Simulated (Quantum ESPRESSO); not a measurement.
# Li2O (Fm-3m): a mode Grüneisen parameter, worked out

Aim: the Grüneisen parameter and the pressure coefficient of an optical mode of Li2O (Fm-3m).

Method: DFT LDA, scalar-relativistic, plane waves, PseudoDojo norm-conserving pseudopotentials, in Quantum ESPRESSO 7.5.

## (1) The relaxed structure

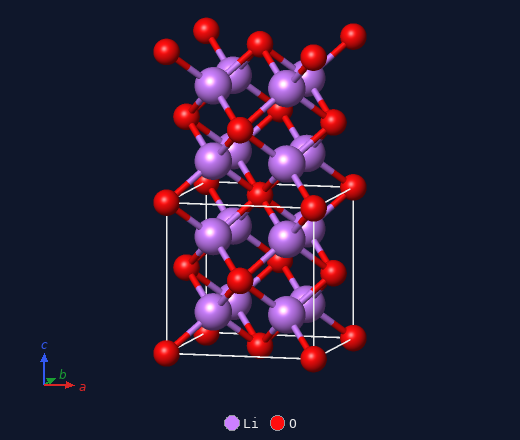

The cell as given, slightly off an axis (lithium purple, oxygen red). 1×1×2 cells are drawn. This picture shows the conventional cell, with its axes. Some periodic images of atoms are drawn too.

This is the cell after its relaxation at this level of theory, not the database cell from which that began.

## (2) Runs at several volumes

The relaxed cell is scaled uniformly; in this structure symmetry fixes all atoms, so nothing has to be relaxed anew. Each volume gets a ground state and a response at Γ. The mode followed is the highest one without the macroscopic field, of symmetry T2g; longitudinal polar modes lie higher. Cutoff 92 Ry, k mesh 8×8×8.

From the response at V/V₀ = 0.94:

What it wrote:

```text
[banners, grids, parts of the stress and lines that vanish by symmetry left out]
Program PHONON v.7.5
     Reading xml data from directory:

[...]
Exchange-correlation= PW
                           (   1   4   0   0   0   0   0)
[...]
kinetic-energy cut-off    =      92.0000  Ry
     charge density cut-off    =     368.0000  Ry
     convergence threshold     =      1.0E-18
[...]
Exchange-correlation= PW
                           (   1   4   0   0   0   0   0)
[...]
q = (   0.0000000   0.0000000   0.0000000 )
     49 Sym.Ops. (with q -> -q+G )
     G cutoff =  644.2767  (  17153 G-vectors)     FFT grid: ( 36, 36, 36)
     number of k points=    29
[...]
Mode symmetry, O_h (m-3m)  point group:
[...]
Dielectric constant
[...]
End of electric fields calculation
          Dielectric constant in cartesian axis
          (       2.888469632       0.000000000       0.000000000 )
          (       0.000000000       2.888469632      -0.000000000 )
          (       0.000000000      -0.000000000       2.888469632 )
          Effective charges (d Force / dE) in cartesian axis without acoustic sum rule applied (asr)
           atom    1  Li    Mean Z*:        0.87869
      Ex  (        0.87869       -0.00000        0.00000 )
      Ey  (       -0.00000        0.87869       -0.00000 )
      Ez  (        0.00000       -0.00000        0.87869 )
           atom    2  Li    Mean Z*:        0.87869
      Ex  (        0.87869       -0.00000       -0.00000 )
      Ey  (       -0.00000        0.87869       -0.00000 )
      Ez  (        0.00000       -0.00000        0.87869 )
           atom    3  O     Mean Z*:       -1.75699
      Ex  (       -1.75699        0.00000       -0.00000 )
      Ey  (        0.00000       -1.75699        0.00000 )
      Ez  (       -0.00000        0.00000       -1.75699 )
          Effective charges Sum: Mean:        0.00039
[...]
Effective charges (d Force / dE) in cartesian axis with asr applied:
           atom    1  Li    Mean Z*:        0.87856
[...]
atom    2  Li    Mean Z*:        0.87856
[...]
atom    3  O     Mean Z*:       -1.75712
[...]
Representation #   1 modes #   1   2   3
[...]
End of self-consistent calculation
     Convergence has been achieved
     Representation #   2 modes #   4   5   6
[...]
End of self-consistent calculation
     Convergence has been achieved
     Representation #   3 modes #   7   8   9
[...]
End of self-consistent calculation
     Convergence has been achieved
[...]
Dielectric constant in cartesian axis
          (       2.888469632       0.000000000       0.000000000 )
          (       0.000000000       2.888469632      -0.000000000 )
          (       0.000000000      -0.000000000       2.888469632 )
          Effective charges (d Force / dE) in cartesian axis without acoustic sum rule applied (asr)
           atom    1  Li    Mean Z*:        0.87869
      Ex  (        0.87869       -0.00000        0.00000 )
      Ey  (       -0.00000        0.87869       -0.00000 )
      Ez  (        0.00000       -0.00000        0.87869 )
           atom    2  Li    Mean Z*:        0.87869
      Ex  (        0.87869       -0.00000       -0.00000 )
      Ey  (       -0.00000        0.87869       -0.00000 )
      Ez  (        0.00000       -0.00000        0.87869 )
           atom    3  O     Mean Z*:       -1.75699
      Ex  (       -1.75699        0.00000       -0.00000 )
      Ey  (        0.00000       -1.75699        0.00000 )
      Ez  (       -0.00000        0.00000       -1.75699 )
          Effective charges Sum: Mean:        0.00039
[...]
Effective charges (d Force / dE) in cartesian axis with asr applied:
           atom    1  Li    Mean Z*:        0.87856
[...]
atom    2  Li    Mean Z*:        0.87856
[...]
atom    3  O     Mean Z*:       -1.75712
[...]
q = (    0.000000000   0.000000000   0.000000000 )
[...]
freq (    1) =       0.044032 [THz] =       1.468736 [cm-1]
     freq (    2) =       0.044032 [THz] =       1.468736 [cm-1]
     freq (    3) =       0.044032 [THz] =       1.468736 [cm-1]
     freq (    4) =      16.095109 [THz] =     536.875048 [cm-1]
     freq (    5) =      16.095109 [THz] =     536.875048 [cm-1]
     freq (    6) =      16.095109 [THz] =     536.875048 [cm-1]
     freq (    7) =      18.088970 [THz] =     603.383085 [cm-1]
     freq (    8) =      18.088970 [THz] =     603.383085 [cm-1]
     freq (    9) =      18.088970 [THz] =     603.383085 [cm-1]
[...]
Mode symmetry, O_h (m-3m)  point group:
     freq (   1-   3) =          1.5  [cm-1]   --> T_1u G_15  G_4- I
     freq (   4-   6) =        536.9  [cm-1]   --> T_1u G_15  G_4- I
     freq (   7-   9) =        603.4  [cm-1]   --> T_2g G_25' G_5+ R

   JOB DONE.
```

One volume, V/V₀ = 0.97, is held back as a test.

```tsv
V/V₀	volume (Å³/atom)	pressure (GPa)	ω (cm⁻¹)
0.94	7.096	6.59	603.38
0.97	7.322	3.05	held back
1	7.549	0.00	562.82
1.03	7.775	-2.63	544.36
1.06	8.002	-4.90	526.99
```

## (3) The fit

The mode Grüneisen parameter is γ = −d ln ω / d ln V.

```tsv
ln(V/V₀)	ln ω
-0.0619	6.4025
0.0000	6.3330
0.0296	6.2996
0.0583	6.2672
```

A straight line through these points has the slope -1.127, so γ = 1.13; at V/V₀ = 0.97 it predicts ω = exp(6.3329 + 0.0343) = 582.42 cm⁻¹.

A parabola of pressure against ln V through V/V₀ = 0.97, 1 and 1.03 gives the bulk modulus B = −dP/d ln V = 94 GPa at V₀. With ω₀ from the fitted line the pressure coefficient follows as dω/dP = γ ω₀ / B = 1.13 × 562.8 / 94 = 6.71 cm⁻¹/GPa.

## (4) The run that was held back

What it wrote:

```text
[banners, grids, parts of the stress and lines that vanish by symmetry left out]
[banner, memory and clock lines left out]
Program PHONON v.7.5

[...]
Exchange-correlation= PW
                           (   1   4   0   0   0   0   0)
[...]
kinetic-energy cut-off    =      92.0000  Ry
     charge density cut-off    =     368.0000  Ry
     convergence threshold     =      1.0E-18
[...]
Exchange-correlation= PW
                           (   1   4   0   0   0   0   0)
[...]
q = (   0.0000000   0.0000000   0.0000000 )
     49 Sym.Ops. (with q -> -q+G )
     G cutoff =  657.9129  (  17573 G-vectors)     FFT grid: ( 40, 40, 40)
     number of k points=    29
[...]
Mode symmetry, O_h (m-3m)  point group:
[...]
Dielectric constant
[...]
End of electric fields calculation
          Dielectric constant in cartesian axis
          (       2.892204836      -0.000000000       0.000000000 )
          (      -0.000000000       2.892204836      -0.000000000 )
          (       0.000000000      -0.000000000       2.892204836 )
          Effective charges (d Force / dE) in cartesian axis without acoustic sum rule applied (asr)
           atom    1  Li    Mean Z*:        0.88394
      Ex  (        0.88394       -0.00000       -0.00000 )
      Ey  (       -0.00000        0.88394        0.00000 )
      Ez  (       -0.00000        0.00000        0.88394 )
           atom    2  Li    Mean Z*:        0.88394
      Ex  (        0.88394       -0.00000       -0.00000 )
      Ey  (       -0.00000        0.88394        0.00000 )
      Ez  (       -0.00000        0.00000        0.88394 )
[...]
(       0.000000000      -0.000000000       2.892204836 )
          Effective charges (d Force / dE) in cartesian axis without acoustic sum rule applied (asr)
           atom    1  Li    Mean Z*:        0.88394
      Ex  (        0.88394       -0.00000       -0.00000 )
      Ey  (       -0.00000        0.88394        0.00000 )
      Ez  (       -0.00000        0.00000        0.88394 )
           atom    2  Li    Mean Z*:        0.88394
      Ex  (        0.88394       -0.00000       -0.00000 )
      Ey  (       -0.00000        0.88394        0.00000 )
      Ez  (       -0.00000        0.00000        0.88394 )
           atom    3  O     Mean Z*:       -1.76747
      Ex  (       -1.76747        0.00000       -0.00000 )
      Ey  (        0.00000       -1.76747        0.00000 )
      Ez  (       -0.00000        0.00000       -1.76747 )
          Effective charges Sum: Mean:        0.00041
[...]
Effective charges (d Force / dE) in cartesian axis with asr applied:
           atom    1  Li    Mean Z*:        0.88380
[...]
atom    2  Li    Mean Z*:        0.88380
[...]
atom    3  O     Mean Z*:       -1.76761
[...]
q = (    0.000000000   0.000000000   0.000000000 )
[...]
freq (    1) =       0.082515 [THz] =       2.752395 [cm-1]
     freq (    2) =       0.082515 [THz] =       2.752395 [cm-1]
     freq (    3) =       0.082515 [THz] =       2.752395 [cm-1]
     freq (    4) =      15.236907 [THz] =     508.248526 [cm-1]
     freq (    5) =      15.236907 [THz] =     508.248526 [cm-1]
     freq (    6) =      15.236907 [THz] =     508.248526 [cm-1]
     freq (    7) =      17.461634 [THz] =     582.457402 [cm-1]
     freq (    8) =      17.461634 [THz] =     582.457402 [cm-1]
     freq (    9) =      17.461634 [THz] =     582.457402 [cm-1]
[...]
Mode symmetry, O_h (m-3m)  point group:
     freq (   1-   3) =          2.8  [cm-1]   --> T_1u G_15  G_4- I
     freq (   4-   6) =        508.2  [cm-1]   --> T_1u G_15  G_4- I
     freq (   7-   9) =        582.5  [cm-1]   --> T_2g G_25' G_5+ R
```

It gives 582.46 cm⁻¹ against the predicted 582.42 cm⁻¹, a miss of 0.04 cm⁻¹.

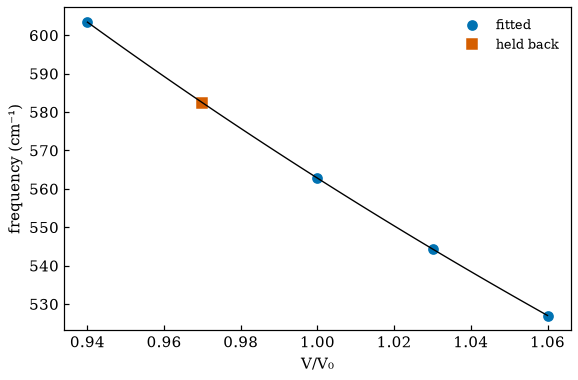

Frequency against volume, with the power-law fit.

## (5) Outcome

```yaml
mode_grueneisen_parameter: 1.127
bulk_modulus: 94.5 GPa
pressure_coefficient: 6.71 cm⁻¹/GPa
```

The highest optical mode of Li2O (Fm-3m) without the LO-TO term stiffens by 6.71 cm⁻¹ a GPa near the relaxed volume, with γ = 1.13. The power law meets all 5 runs within 0.01 %. Such a coefficient turns a measured shift of this mode into a hydrostatic stress; uniaxial or biaxial stress splits the mode and needs deformation potentials. These are harmonic values at zero temperature for the structure held cubic, which a run at Γ can't show to be stable; the bulk modulus rests on three points.

Measured cost of this study's runs, whether or not they are used above (LDA, Li2O, 3 atoms, k-mesh 8×8×8, cutoff 92 Ry), all on 4 MPI ranks of Intel Xeon 6975P-C (Granite Rapids), shared host:

| program | run | runs | wall time |
| --- | --- | --- | --- |
| Quantum ESPRESSO's pw.x | SCF | 5 | 2.6 to 3.2 s each |
| Quantum ESPRESSO's ph.x | phonons by linear response | 5 | 23 to 34 s each |

Each time is that of one step. Some steps read the files of earlier runs, which need not all be listed here.

[Host names and launcher messages were left out of these logs when they were recorded.]

[Logs are printed without paths, hosts, clocks, repeated set-up lines and the standing remarks that a program may print on its own settings, such as how far it seeks lower states.]

[Hosts, paths, dates, database ids (printed as entryN), source tags and the programs' standing remarks are cut or masked in the printed files.]
